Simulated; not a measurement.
# Cd_Ca in CaO (Fm-3m), charge −1, part 2 of 2

Aim: the structure, spin and electronic states of Cd_Ca in CaO (Fm-3m) with charge −1. The model is a cell of 54 host atoms with 1 Ca taken out and 1 Cd put in.

Plane-wave PAW DFT, r2SCAN; relaxation and single points of a defect supercell at fixed charge in a uniform background.

So far: Starting point; Relaxation, r2SCAN.

## Step 2: Relaxation, r2SCAN (continued)

Level of this step: plane-wave PAW DFT, r2SCAN; relaxation of all atoms of a defect supercell at fixed charge in a uniform background; PAW set soft_1.

Step by step:

```csv
step,energy less that of the first step (eV),largest force component (eV/Å)
1,0.0000,0.6434
2,0.0969,0.7382
3,-0.5069,0.8116
4,-0.8764,0.4489
5,-0.9634,0.2110
6,-1.0021,0.0614
7,-1.0043,0.0058
```

Relaxation step 2 was tried and not accepted.

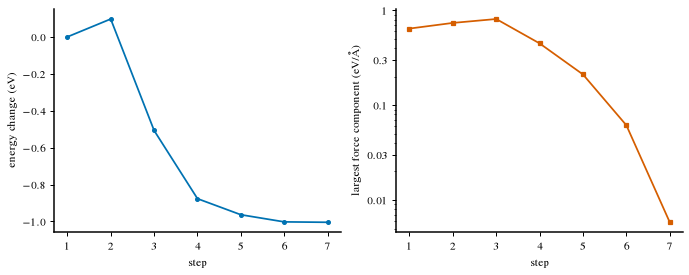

Energy and largest force along the relaxation.

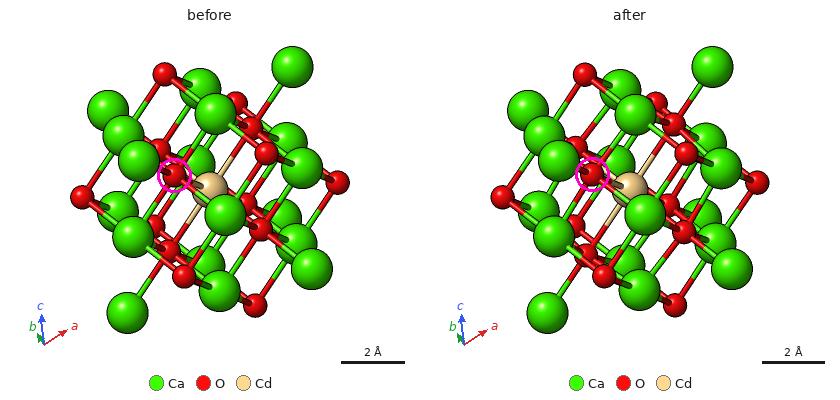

Before and after: the atoms that start within 5 Å of the centre. O28, which moves most, is ringed if it is among them.

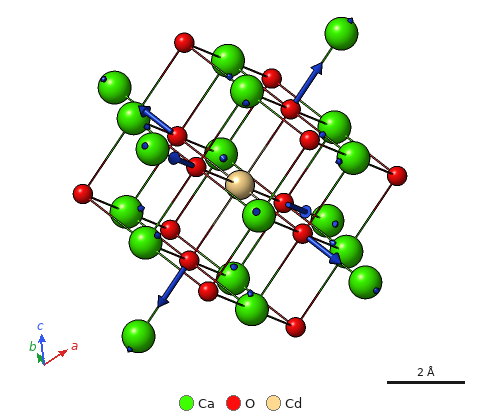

Displacements in the relaxation from the typed sites near the centre, exaggerated, the mean shift taken out; the longest in the cell stands for 0.16 Å.

The atoms that moved most (Å, from the sites as typed, ahead of the random displacement, the mean shift of all atoms taken out):

```csv
atom,dx,dy,dz,length
O28,0.000,0.000,-0.164,0.164
O46,0.001,0.164,0.000,0.164
O44,-0.163,-0.001,0.000,0.163
O34,0.163,0.000,0.000,0.163
O50,0.000,0.000,0.163,0.163
O32,0.000,-0.163,-0.001,0.163
Ca49,0.018,0.018,0.000,0.025
Ca39,-0.017,0.000,-0.017,0.025
```

The largest force component ends at 0.0058 eV/Å, within the tolerance of 0.02 eV/Å. The energy fell by 1.00 eV, counted from the randomly displaced start.

Neighbours of Cd51 at the end:

```csv
atom,distance (Å)
O46,2.560
O34,2.561
O44,2.561
O28,2.561
O50,2.561
O32,2.562
Ca53,3.365
Ca47,3.366
Ca15,3.366
Ca45,3.366
Ca9,3.366
Ca39,3.367
Ca49,3.367
Ca35,3.367
Ca13,3.367
Ca33,3.367
```

## Step 3: Levels and charges at this geometry

Defect states can disperse in a cell of this size, so the energy is taken again at a 2×2×2 shifted mesh, on the relaxed structure. This run also reports how far each state near the gap is spread, and the spin density at the nuclei.

The sampling is now a 2×2×2 shifted mesh.

qm1_M1.point/input.yaml reads:

```yaml
crystal:
  checkpoint: "../qm1_M1.relax.run"
  host: checkpoint
total_charge: -1
basis:
  ecutwfc: 500
  xc_grid: 2
hamiltonian:
  xc: r2scan
  pseudopotentials: { kind: paw, paw: { folder: soft_1 } }
kpoints:
  mp_grid: { grid: [2, 2, 2], shift: [0.5, 0.5, 0.5] }
magnetization:
  spin_polarized: true
  initial_magnetization: 1
  spin_locking: { lock_magnetization: hard }
scf:
  occupations: { method: fermi_dirac, width: 0.01 }
  max_iter: 60
output:
  forces: true
  eigenvalues: true
  charged_corrections:
    epsilon: 3.85
    static_epsilon: 16.67
    defect_position: [0.666667, 0.666667, 0.333333]
  eigenstates: { localisation: true }
  populations: true
  efg: {}
  band_densities: [{ bands: [v1, v1] }, { bands: [c1, c1] }]
  write_density: true
  write_potential: true
  volumetric_format: npy
checkpoint:
  read: "../qm1_M1.relax.run"
  write: "../qm1_M1.point.run"
  compress: false
  write_wavefunctions: false
  write_every: 100000
```

The run is started by

```console
$ dft run input.yaml --threads 4 --pin off --max-ram 15073MiB --backend cpu --events-out ev --progress --plain --runs-dir out
```

Numbers of over 12 decimals in the logs are rounded to 6 here.

What it wrote:

```text
[...]
crystal.checkpoint: the structure is that of <dir>, a `relax` run, at its step 7: its result, under r2scan at a charge of -1 e; 54 atoms read, 0 with a starting moment; crystal.structure_sha256 for this input is
Cd: output.efg is read without spin–orbit coupling, which moves field gradients at and beside such atoms by some per cent and up to a factor of two; PAW files take it under magnetization.noncollinear and magnetization.spin_orbit
[...]
Crystal: 54 atoms, lattice volume = 744.345 Å³
Basis set: ecut = 500 eV, 18883 PW (Γ), exchange–correlation on 150×150×150 points (8 copies of the dense FFT grid, shifted against one another)
Bands: 276, of which v1, the nominal top of the filled ones, is band 222 counted from 1 (221 counted from 0)
Symmetry: 1 space group operations
[...]
k-points: 4 of 8 (time reversal used)
[...]
Stability of the state it starts from, as read at its close in the collinear treatment: not read, because the mixer in use, unlike msr1, does not test its closes by its own steps (another_mixer); its run was given moments
Starting moments: Σ|m| = 1 μB on 54 of 54 sites; this step starts from the density that it was given
[...]
SCF iter   9: F=-71071.446551 eV  HF=-71071.446551 eV  |F-HF|=4.51e-10  |Δ(HF+E_count)|=   9.76e-9  Δρ=6.02e-7 (↑6.02e-7 ↓5.98e-7)  dr2=7.20e-9  dr2_τ=1.58e-10  dr2_m=2.04e-10  M=1.000 μB ∫|m|=1.114 μB  ethr=8.32e-12  ⟨swp⟩=6.5  Hψ=10024  notcnv=0
SCF 1 converged in 9 iterations: F = -71071.446551 eV  dr2 = 7.20e-9
[...]
this state was not tested for a lower state beside it, because the mixer in use, unlike msr1, does not test its closes by its own steps (another_mixer; see scf.mixing.algorithm and scf.lower_state_search)
SCF converged after 9 iterations
Magnetization: 1.0000 μB (222.0000 up, 221.0000 down)
Absolute magnetization: 1.1239 μB (∫|ρ↑−ρ↓|, with the PAW one-centre terms)
[...]
Per-site moments (μB) at R_I (Å): [(0.0038018, 0.929741), (0.00077746, 0.987468), (7.647044121386817e-5, 0.987335), [... 51 left out ...]
Free energy (F): -71071.446551 eV
[...]
Internal energy: -71071.446551 eV  (E = F + TS)
E sigma→0 (E₀):  -71071.446551 eV
Fermi energy:    11.613007 (↑ 11.709997, ↓ 9.737609) eV
[...]
--- Forces (eV/Å), atoms counted from 1 ---
  atom   1  Ca     0.00134771    -0.00019962    -0.00827383
  atom   2  O     -0.00675555    -0.00747268     0.00081550
  [... 25 atoms left out ...]
  atom  28  O      0.00175002     0.00212780    -0.04887523
  [... 3 atoms left out ...]
  atom  32  O      0.00261397    -0.04860176     0.00449587
  atom  33  Ca     0.00092586     0.00609585     0.00696781
  atom  34  O      0.05045102    -0.00249521    -0.00097688
  atom  35  Ca    -0.01142587     0.00017352     0.01081670
  [... 8 atoms left out ...]
  atom  44  O     -0.04950906     0.00417539     0.00368872
  [... 1 atom left out ...]
  atom  46  O     -0.00480132     0.04749804    -0.00068148
  atom  47  Ca     0.00062827    -0.00720230     0.00892960
  [... 2 atoms left out ...]
  atom  50  O     -0.00290512    -0.00131921     0.04975929
  atom  51  Cd     0.00018444    -0.00390973     0.00048520
  [... 3 atoms left out ...]
  max |Σ_I F_I| component: 7.85e-2 eV/Å
--- PAW observables at the nuclei: V_zz in 10²¹ V/m², potentials from the cell's mean, atoms counted from 1 ---
  [... 54 lines on atoms farther from the defect left out ...]
  atom  28  O  V_zz =    +0.723340   η = 0.0030   by run symmetry: allowed
            electrostatic potential = -625.070816 V   contact ρ = 2156.043584 e/Å³   contact ρ_s (e/Å³): all electrons +0.908516, valence +1.003213
  [... 6 lines on atoms farther from the defect left out ...]
  atom  32  O  V_zz =    +0.724890   η = 0.0093   by run symmetry: allowed
[...]
atom  33  Ca V_zz =    -0.767783   η = 0.3227   by run symmetry: allowed
[...]
atom  34  O  V_zz =    +0.728979   η = 0.0089   by run symmetry: allowed
[...]
atom  35  Ca V_zz =    -0.759170   η = 0.3242   by run symmetry: allowed
[...]
atom  44  O  V_zz =    +0.725563   η = 0.0046   by run symmetry: allowed
[...]
atom  46  O  V_zz =    +0.724563   η = 0.0045   by run symmetry: allowed
[...]
atom  47  Ca V_zz =    -0.759916   η = 0.3366   by run symmetry: allowed
[...]
atom  50  O  V_zz =    +0.726379   η = 0.0030   by run symmetry: allowed
[...]
atom  51  Cd V_zz =    +0.012555   η = 0.8499   by run symmetry: allowed
[...]
--- Charged-cell corrections in eV (Makov–Payne, q = -1.000 e, ε = 3.850 of the electrons, 16.670 with the ions) ---
[...]
E_corr1          = +0.595995  (monopole, q²α_M/2εL)
  F Makov-Payne    = n/a  (the rows are of the electrons' constant alone; dft place-levels tells what screens the charge)
[...]
--- Band table (eV; the first three rows and the last of 8) ---
[...]
[... further k-points left out ...]
--- Löwdin populations: 54 sites ---
  site symbol       q [e]    m [muB]
     0     Ca      8.3367     0.0023
     1      O      7.3716     0.0012
  [... 25 atoms left out ...]
    27      O      7.3560     0.0641
  [... 3 atoms left out ...]
    31      O      7.3560     0.0640
    32     Ca      8.3497     0.0067
    33      O      7.3560     0.0641
    34     Ca      8.3497     0.0067
  [... 8 atoms left out ...]
    43      O      7.3560     0.0642
  [... 1 atom left out ...]
    45      O      7.3560     0.0643
    46     Ca      8.3498     0.0067
  [... 2 atoms left out ...]
    49      O      7.3561     0.0640
    50     Cd     19.1170     0.4962
  [... 3 atoms left out ...]
  spilling = 0.018035 (of n_electrons = 443.000000)
--- Band densities, each state counted as filled ---
  window                                       electrons  max residual (eV)  cut levels
  bands: [v1, v1]                    1.000000 + 1.000000             2.5e-4           0
  bands: [c1, c1]                    1.000000 + 1.000000             1.5e-4           0
```

It took 4.7 min on 4 threads of Arm Neoverse V1, shared host; peak memory 5.5 GiB.

Under r2SCAN at a 2×2×2 shifted mesh the largest force component on this structure is 0.05 eV/Å.

States next to the filling edge at the first k-point, on the run's own zero (eigenstates.tsv). The participation number counts the atoms that a state is spread over, of 54; bands count from 0.

```csv
spin,band,energy (eV),occupation,participation,largest share on,share
down,215,7.212,1.00,20.7,O2,0.06
down,216,7.305,1.00,29.9,O32,0.04
down,217,7.381,1.00,24.2,O28,0.08
down,218,7.382,1.00,24.2,O32,0.09
down,219,7.585,1.00,11.4,O28,0.16
down,220,7.585,1.00,11.4,O32,0.17
down,221,11.882,0.00,6.7,Cd51,0.34
down,222,12.271,0.00,43.3,Ca5,0.04
down,223,12.332,0.00,42.9,Ca5,0.03
down,224,12.332,0.00,42.9,Ca5,0.03
down,225,12.817,0.00,41.8,Ca1,0.04
up,216,7.276,1.00,30.5,O22,0.04
up,217,7.277,1.00,15.8,O50,0.12
up,218,7.277,1.00,15.8,O46,0.15
up,219,7.476,1.00,24.5,O28,0.08
up,220,7.476,1.00,24.4,O32,0.08
up,221,11.265,1.00,6.0,Cd51,0.36
up,222,12.264,0.00,43.5,Ca5,0.04
up,223,12.328,0.00,43.0,Ca5,0.03
up,224,12.329,0.00,43.0,Ca5,0.03
up,225,12.797,0.00,41.5,Ca1,0.04
up,226,12.831,0.00,43.0,Ca7,0.04
```

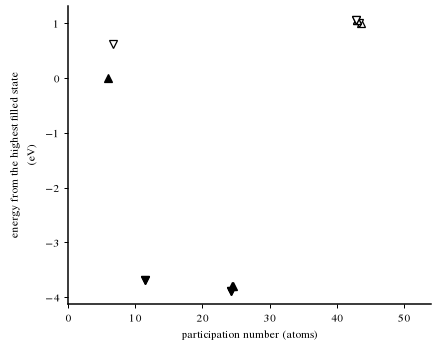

States next to the filling edge at the first k-point: energy against spread. Filled marks are occupied, open marks empty; triangles up and down are the spins.

Under r2SCAN at the first k-point of a 2×2×2 shifted mesh, the highest filled state is spin up, spread over 6 of 54 atoms, and the lowest empty one, 0.62 eV above it, is spin down, spread over 7 of 54 atoms.

Valence electrons by atom (Löwdin), nearest atoms first, with the excess over far atoms of the same element, which can also hold differences between inequivalent host sites (the log counts sites from 0):

```csv
atom,distance from the centre (Å),electrons,excess
Cd51,0.01,19.117,-
O28,2.55,7.356,-0.016
O34,2.56,7.356,-0.016
O32,2.56,7.356,-0.016
O46,2.56,7.356,-0.016
O44,2.57,7.356,-0.016
O50,2.57,7.356,-0.016
Ca35,3.36,8.350,0.012
```

The largest moments in the atoms' spheres: Cd51 0.19, O46 0.07, O44 0.07, O28 0.07, O34 0.07, O50 0.07 μB.

Isotropic hyperfine couplings from the contact spin densities (Fermi contact term with core polarisation, no dipolar part), the largest:

```csv
atom,isotope,distance from the centre (Å),contact spin density (e/Å³),A (MHz)
Cd51,111Cd,0.01,69.2,-9768.8
O46,17O,2.56,0.910,-81.8
O44,17O,2.57,0.909,-81.6
O28,17O,2.55,0.909,-81.6
O34,17O,2.56,0.908,-81.6
O50,17O,2.57,0.907,-81.5
O32,17O,2.56,0.907,-81.5
Ca11,43Ca,4.82,0.152,-6.8
Ca1,43Ca,4.83,0.151,-6.8
Ca7,43Ca,4.82,0.151,-6.8
```

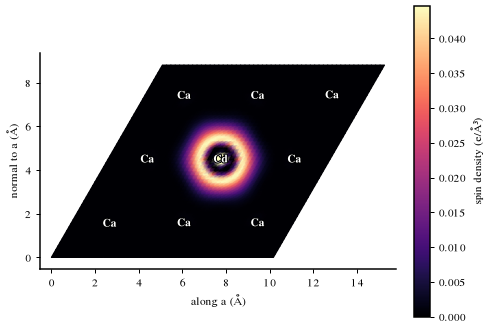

Spin density in the ac plane at fractional y = 0.667, through the centre, with atoms of Ca and Cd within 0.45 Å of it.

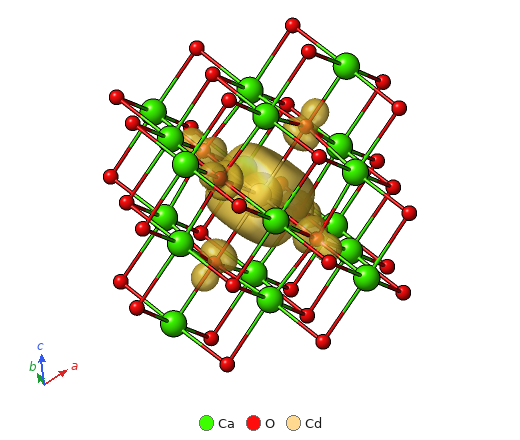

Surface of spin density = 0.014 e/Å³, which holds about 70 % of the integral of its size. Atoms within 5.5 Å of the centre are drawn.

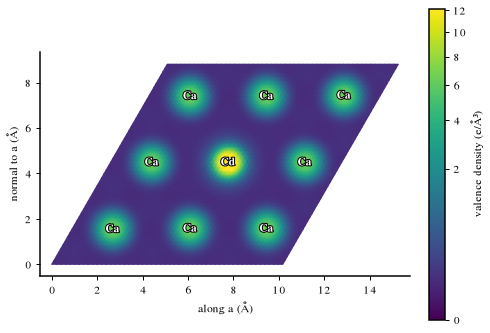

Valence density in the ac plane at fractional y = 0.667, through the centre, with atoms of Ca and Cd within 0.45 Å of it. It is the smooth field of the valence electrons, not physical close to the nuclei. The colour scale is stretched toward low values.

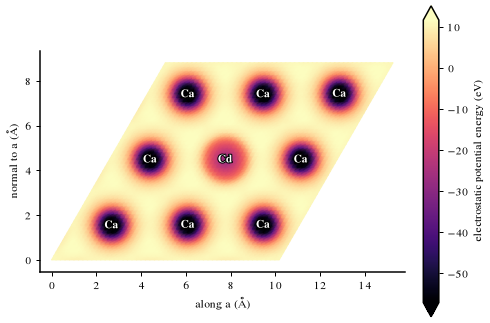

Electrostatic potential energy in the ac plane at fractional y = 0.667, through the centre, with atoms of Ca and Cd within 0.45 Å of it. With pseudopotentials it is smooth inside the atoms' cores, unlike the true potential.

From the caveats of place-levels on the r2SCAN run of this state at a 2×2×2 shifted mesh, each cut to its opening words:

- charge −1 (1 μB): its alignment with the host at atomic sites is doubtful: the cell is too small to show whether the defect's potential has decayed: take a larger one
- charge −1 (1 μB): flagged: stability check not made

## Step 4: What came out

```yaml
charge: −1
total_moment: 1.00 μB, locked in the input
energy_gained_in_the_first_finished_relaxation_of_this_state_as_set_up: 1.00 eV, from the randomly displaced start
largest_displacement_from_the_ideal_sites: 0.16 Å
neighbours_of_cd51: O 2.56, O 2.56, O 2.56, O 2.56, O 2.56, O 2.56 Å
move_of_cd51_off_its_site: 0.00 Å
highest_filled_state_at_the_first_k_point: spin up, spread over 6 of 54 atoms
lowest_empty_state_at_the_first_k_point: 0.62 eV above it, spin down, spread over 7 of 54 atoms
largest_moment_in_an_atom_s_sphere: 0.19 μB on Cd51
largest_contact_hyperfine_coupling: -9769 MHz (111Cd, Cd51)
```

**Reading.** At charge −1 the cell relaxes by 1.00 eV from its start (a figure that depends in part on that start) in its first finished relaxation; after the last one (r2SCAN) atoms stand up to 0.16 Å from the ideal sites; at the first k-point the highest filled state is spread over 6 of 54 atoms and the lowest empty one lies 0.62 eV above it. place-levels (r2SCAN) holds charge −1 at 1 μB, and puts (0/−1) at 4.40 eV above the valence top, with a gap of 4.20 eV. The energy fell by 1.004 eV from the randomly displaced start; against the sites as typed, O28 ends farthest off, by 0.16 Å, once the mean shift is taken out. Against a neutral run at the same places, place-levels reads the difference in charge as narrow (1.21 Å where it is widest against the cell, wide from 1.44 Å); the carrier so read can be that of either run. Keep in mind: r2SCAN makes the gap too small and tends to spread out bound carriers; spin–orbit coupling, which can matter with heavy atoms, is left out.

[Logs are printed without paths, hosts, clocks, repeated set-up lines and the standing remarks that a program may print on its own settings, such as how far it seeks lower states.]

[Hosts, paths, dates, database ids (printed as entryN), source tags and the programs' standing remarks are cut or masked in the printed files.]

[A defect's name tells the site on which it was built; relaxed atoms can leave that site.]

[For some hosts the program warned that the k-mesh of the response run may be too coarse for force constants and the static dielectric constant; such warnings are not shown here.]
